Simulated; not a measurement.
# The complex Se_F-Ge_Y in YF3 (Pnma) at charge 0, part 2 of 2

One charge state (0) of a complex in YF3 (Pnma), run in a cell of 64 host atoms with 1 F and 1 Y taken out and 1 Se and 1 Ge put in.

Plane-wave PAW DFT, PBEsol; relaxation and single points of a defect supercell.

So far: The starting structure; Relaxing the atoms, PBEsol.

### Step 2. Relaxing the atoms, PBEsol (continued)

Level of this step: plane-wave PAW DFT, PBEsol; relaxation of all atoms of a defect supercell.

Step by step:

```tsv
step	energy less that of the first step (eV)	largest force component (eV/Å)
1	0.0000	7.1568
2	-2.8080	1.2953
3	-3.4981	1.0975
4	-3.3279	1.3819
5	-3.8774	0.4614
6	-3.9306	0.7207
7	-4.0104	0.3551
8	-3.6218	1.1223
9	-4.0408	0.1194
10	-4.0448	0.2300
11	-4.0556	0.1355
12	-4.1148	0.3076
13	-4.1452	0.6880
14	-4.2641	0.9069
15	-4.4125	0.3583
16	-4.4012	0.7160
17	-4.4770	0.1519
18	-4.4897	0.0431
19	-4.4913	0.0200
```

Relaxation steps 4, 8, 16 were tried and not accepted.

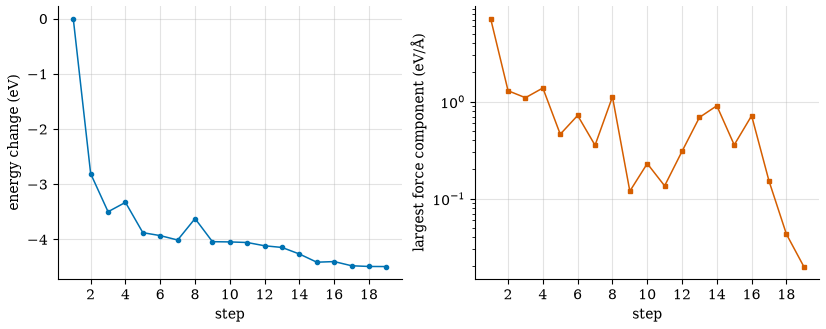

Energy and largest force along the relaxation.

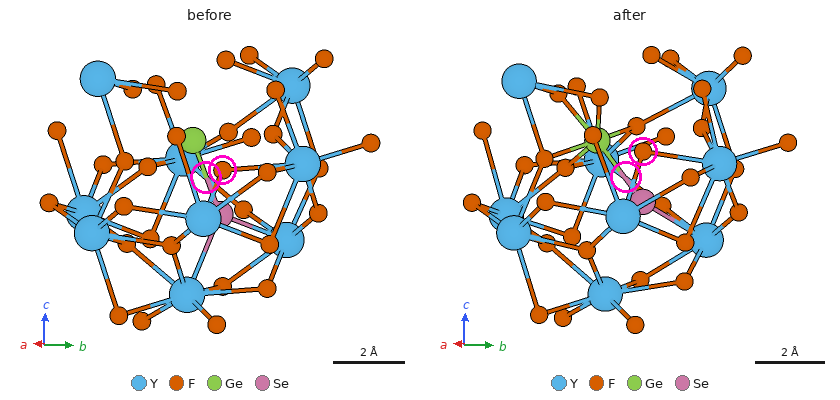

Before and after: the atoms that start within 5 Å of the centre. F58, which moves most, is ringed if it is among them. A ring with no atom in it marks the empty centre.

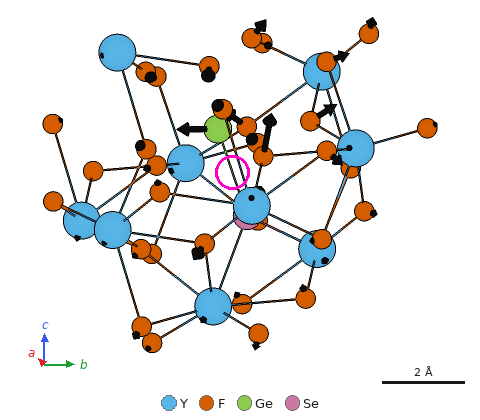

Displacements in the relaxation from the typed sites near the centre, exaggerated, the mean shift taken out; the longest in the cell stands for 0.84 Å. A ring marks the centre wherever it is empty.

The atoms that moved most (Å, from the sites as typed, ahead of the random displacement, the mean shift of all atoms taken out):

```tsv
atom	dx	dy	dz	length
F58	0.306	0.559	0.541	0.836
Se51	0.267	0.632	0.326	0.760
Ge37	0.297	-0.406	-0.005	0.503
F60	-0.280	-0.389	-0.130	0.496
F63	0.391	0.014	0.181	0.431
F47	-0.236	0.199	0.208	0.372
Y8	-0.170	-0.017	-0.290	0.337
F28	0.229	0.097	-0.209	0.325
```

The largest force component ends at 0.0200 eV/Å, within the tolerance of 0.02 eV/Å. The energy fell by 4.49 eV, counted from the randomly displaced start.

The atoms nearest to the centre after the run:

```tsv
atom	distance (Å)
Se51	0.972
Ge37	1.354
F63	2.187
F41	2.316
F47	2.668
F56	2.689
F60	2.877
F58	2.988
F11	3.009
```

### Step 3. Levels and charges at this geometry

The relaxed structure is kept and the sampling changed to a 2×2×2 shifted mesh. This run also reports how far each state near the gap is spread.

The sampling is now a 2×2×2 shifted mesh.

q0.point/input.yaml reads:

```yaml
crystal:
  checkpoint: "../q0.relax_smeared.run"
  host: checkpoint
basis:
  ecutwfc: 420
  xc_grid: 2
hamiltonian:
  xc: pbesol
kpoints:
  mp_grid: { grid: [2, 2, 2], shift: [0.5, 0.5, 0.5] }
scf:
  occupations: { method: fermi_dirac, width: 0.01 }
  max_iter: 80
output:
  forces: true
  eigenvalues: true
  charged_corrections:
    epsilon: [2.82, 2.74, 2.68]
    static_epsilon: [10.04, 9.91, 15.72]
    defect_position: [0.402248, 0.347752, 0.66232]
  eigenstates: { localisation: true }
  populations: true
  band_densities: [{ bands: [v1, v1] }, { bands: [c1, c1] }]
  write_density: true
  write_potential: true
  volumetric_format: npy
checkpoint:
  read: "../q0.relax_smeared.run"
  write: "../q0.point.run"
  compress: false
  write_wavefunctions: false
  write_every: 100000
```

On the command line:

```
> dft run input.yaml --threads 4 --pin off --max-ram 6594MiB --backend cpu --events-out ev --progress --plain --runs-dir out
```

Numbers of over 12 decimals in the logs are rounded to 6 here.

The log of the run:

```text
[...]
crystal.checkpoint: the structure is that of <dir>, a `relax` run, at its step 19: its result, under pbesol at a charge of 0 e; 64 atoms read, 0 with a starting moment; crystal.structure_sha256 for this input is
[...]
Crystal: 64 atoms, lattice volume = 756.720 Å³
Basis set: ecut = 420 eV, 14795 PW (Γ), exchange–correlation on 128×128×120 points (8 copies of the dense FFT grid, shifted against one another)
Bands: 326, of which v1, the nominal top of the filled ones, is band 262 counted from 1 (261 counted from 0)
Symmetry: 1 space group operations
[...]
k-points: 4 of 8 (time reversal used)
[...]
Stability of the state it starts from, as read at its close in the unpolarized treatment: not read negative (Ritz values of 1 − χ₀K, real part plus size of imaginary part, from 1.1 to 1.4, by its mixing steps under no symmetry)
[...]
iter 1 solved again at ethr=7.85e-8 eV; its pass at ethr=3.10e-3 eV (dr2=4.11e-4 eV) is discarded
[...]
SCF iter   6: F=-104344.690891 eV  HF=-104344.690891 eV  |F-HF|=3.91e-9  |Δ(HF+E_count)|=   2.49e-8  Δρ=1.84e-6  dr2=1.67e-8  ethr=1.91e-11  ⟨swp⟩=8.5  Hψ=8383  notcnv=0
SCF 1 converged in 6 iterations: F = -104344.690891 eV  dr2 = 1.67e-8
[...]
SCF converged after 6 iterations
Free energy (F): -104344.690891 eV
[...]
Internal energy: -104344.690891 eV  (E = F + TS)
E sigma→0 (E₀):  -104344.690891 eV
Fermi energy:    9.637451 eV
[...]
--- Forces (eV/Å), atoms counted from 1 ---
  atom   1  Y     -0.00607830    -0.01073659    -0.01162323
  atom   2  Y     -0.00635514     0.00249832     0.00207648
  [... 8 atoms left out ...]
  atom  11  F     -0.00521070     0.01044466     0.00392161
  [... 25 atoms left out ...]
  atom  37  Ge    -0.00241045     0.00365672     0.01030592
  [... 3 atoms left out ...]
  atom  41  F     -0.00820640    -0.00102328    -0.01543099
  [... 1 atom left out ...]
  atom  43  F      0.01487201    -0.00045686     0.00194524
  [... 3 atoms left out ...]
  atom  47  F     -0.00126822     0.00021392     0.00285895
  [... 3 atoms left out ...]
  atom  51  Se     0.00743145     0.00821921    -0.01027622
  [... 4 atoms left out ...]
  atom  56  F     -0.00398749    -0.00574003    -0.00525902
  [... 1 atom left out ...]
  atom  58  F     -0.00394256     0.02207944     0.01779002
  [... 1 atom left out ...]
  atom  60  F     -0.01407210    -0.01076684     0.00545902
  [... 2 atoms left out ...]
  atom  63  F      0.00194882    -0.00557043    -0.00175620
  [... 1 atom left out ...]
  max |Σ_I F_I| component: 8.12e-6 eV/Å
--- Band table (eV) ---
[...]
[... further k-points left out ...]
--- Löwdin populations: 64 sites ---
  site symbol       q [e]
     0      Y      9.7372
     1      Y      9.6280
  [... 8 atoms left out ...]
    10      F      7.4241
  [... 25 atoms left out ...]
    36     Ge     12.6528
  [... 3 atoms left out ...]
    40      F      7.3996
  [... 1 atom left out ...]
    42      F      7.3827
  [... 3 atoms left out ...]
    46      F      7.4352
  [... 3 atoms left out ...]
    50     Se     16.1171
  [... 4 atoms left out ...]
    55      F      7.4319
  [... 1 atom left out ...]
    57      F      7.4479
  [... 1 atom left out ...]
    59      F      7.4185
  [... 2 atoms left out ...]
    62      F      7.4269
  [... 1 atom left out ...]
  spilling = 0.002774 (of n_electrons = 524.000000)
--- Band densities, each state counted as filled ---
  window                                       electrons  max residual (eV)  cut levels
  bands: [v1, v1]                               2.000000             2.3e-9           0
  bands: [c1, c1]                               2.000000             2.2e-4           0
```

Run time: 64 s. Hardware: 4 threads of Arm Neoverse V2, shared host; peak memory 4.3 GiB.

The column dr2 measures how far the density is from self-consistency, as an energy; F and HF (Harris–Foulkes) agree once it is small.

Under PBEsol at a 2×2×2 shifted mesh the largest force component on this structure is 0.04 eV/Å.

States next to the filling edge at the first k-point, on the run's own zero (eigenstates.tsv). The participation number counts the atoms that a state is spread over, of 64; bands count from 0.

```tsv
spin	band	energy (eV)	occupation	participation	largest share on	share
both	256	5.816	2.00	11.4	F47	0.21
both	257	5.920	2.00	7.8	F47	0.29
both	258	5.967	2.00	8.3	F47	0.21
both	259	6.222	2.00	8.9	Se51	0.24
both	260	8.175	2.00	2.4	Se51	0.63
both	261	8.412	2.00	2.6	Se51	0.61
both	262	10.861	0.00	5.9	Ge37	0.30
both	263	13.326	0.00	14.3	Ge37	0.18
both	264	13.605	0.00	11.6	Y2	0.19
both	265	13.637	0.00	9.5	Y34	0.27
both	266	13.672	0.00	13.7	Y40	0.21
```

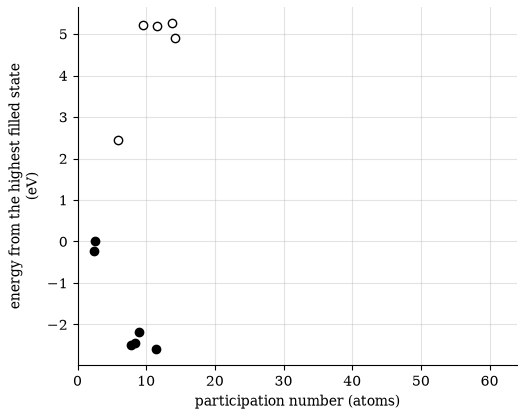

States next to the filling edge at the first k-point: energy against spread. Filled marks are occupied, open marks empty.

Under PBEsol at the first k-point of a 2×2×2 shifted mesh, the highest filled state is spread over 3 of 64 atoms, and the lowest empty one, 2.45 eV above it, is spread over 6 of 64 atoms.

Löwdin populations of the atoms near the centre, and their excess over far atoms of the same element, which can also hold differences between inequivalent host sites (the log counts sites from 0):

```tsv
atom	distance from the centre (Å)	electrons	excess
Se51	0.97	16.117	-
Ge37	1.35	12.653	-
F63	2.19	7.427	0.003
F41	2.32	7.400	-0.025
F47	2.67	7.435	0.011
F56	2.69	7.432	0.008
F60	2.88	7.418	-0.006
F58	2.99	7.448	0.024
```

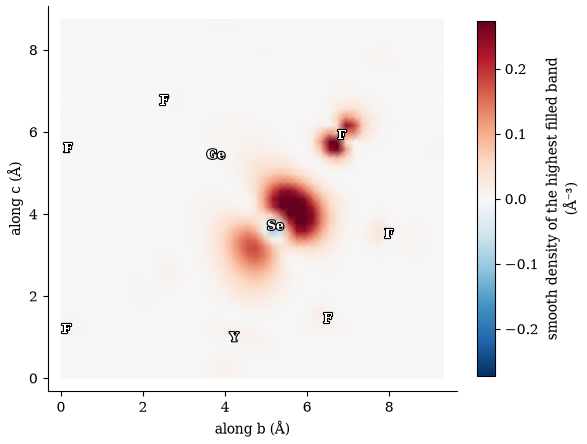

Smooth density of the highest filled band in the bc plane at fractional x = 0.402, through the centre, with atoms of Y and F and Ge and Se within 0.45 Å of it.

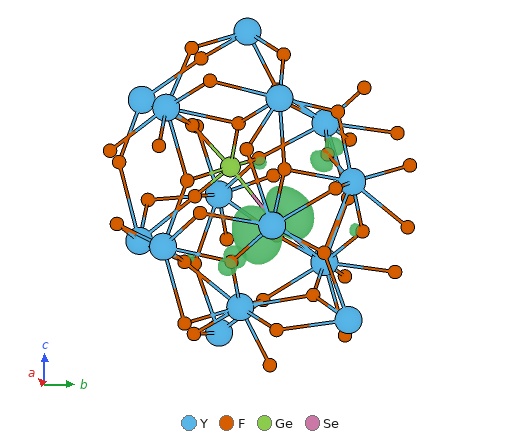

Surfaces of smooth density of the highest filled band = ±0.1 Å⁻³, which hold about 50 % of the integral of its size. The two colours are the two signs. Atoms within 5.5 Å of the centre are drawn. Se lies hidden behind other atoms in this view.

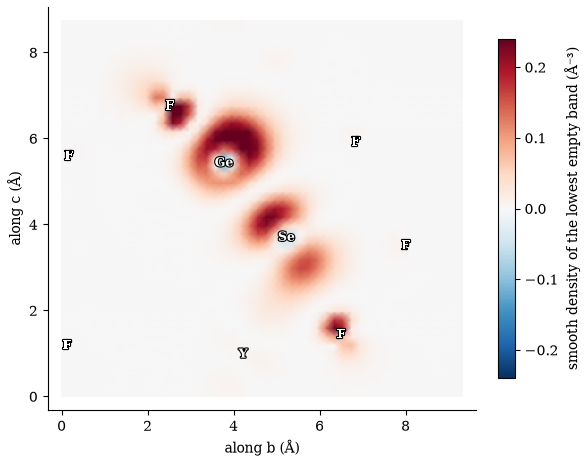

Smooth density of the lowest empty band in the bc plane at fractional x = 0.402, through the centre, with atoms of Y and F and Ge and Se within 0.45 Å of it.

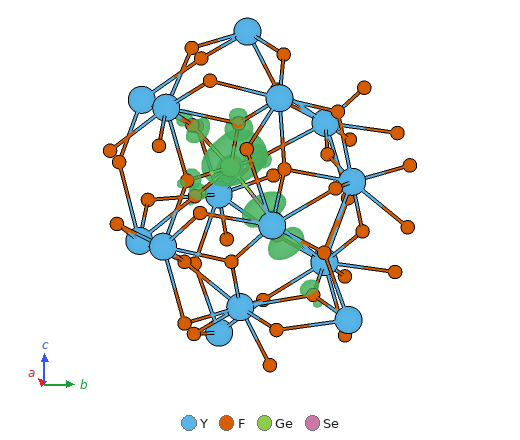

Surfaces of smooth density of the lowest empty band = ±0.085 Å⁻³, which hold about 50 % of the integral of its size. The two colours are the two signs. Atoms within 5.5 Å of the centre are drawn. Se lies hidden behind other atoms in this view.

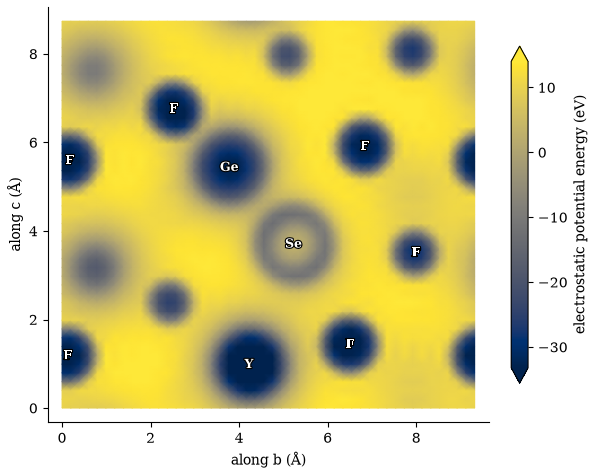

Electrostatic potential energy in the bc plane at fractional x = 0.402, through the centre, with atoms of Y and F and Ge and Se within 0.45 Å of it. With pseudopotentials it is smooth inside the atoms' cores, unlike the true potential.

### Step 4. Outcome

```yaml
charge: 0
total_moment: none, the run has no spin polarisation
energy_gained_in_the_first_finished_relaxation_of_this_state_as_set_up: 4.49 eV, from the randomly displaced start
largest_displacement_from_the_ideal_sites: 0.84 Å
atoms_nearest_to_the_centre: Se 0.97, Ge 1.35, F 2.19, F 2.32, F 2.67, F 2.69 Å
highest_filled_state_at_the_first_k_point: spread over 3 of 64 atoms
lowest_empty_state_at_the_first_k_point: 2.45 eV above it, spread over 6 of 64 atoms
```

What this shows: At charge 0 the cell relaxes by 4.49 eV from its start (a figure that depends in part on that start) in its first finished relaxation; after the last one (PBEsol) atoms stand up to 0.84 Å from the ideal sites; at the first k-point the highest filled state is spread over 3 of 64 atoms and the lowest empty one lies 2.45 eV above it. place-levels (PBEsol) holds charge 0 at 0 μB, and puts (+1/0) at 3.03 eV and (0/−1) at 4.21 eV above the valence top, with a gap of 7.89 eV. The energy fell by 4.491 eV from the randomly displaced start; against the sites as typed, F58 ends farthest off, by 0.84 Å, once the mean shift is taken out. Fixed occupations did not converge here, and a width of 0.01 eV did. What this leaves open: the images are only 8.7 Å apart; PBEsol makes the gap too small and tends to spread out bound carriers.

[Logs are printed without paths, hosts, clocks, repeated set-up lines and the standing remarks that a program may print on its own settings, such as how far it seeks lower states.]

[Hosts, paths, dates, database ids (printed as entryN), source tags and the programs' standing remarks are cut or masked in the printed files.]

[A defect's name tells the site on which it was built; relaxed atoms can leave that site.]

[For some hosts the program warned that the k-mesh of the response run may be too coarse for force constants and the static dielectric constant; such warnings are not shown here.]
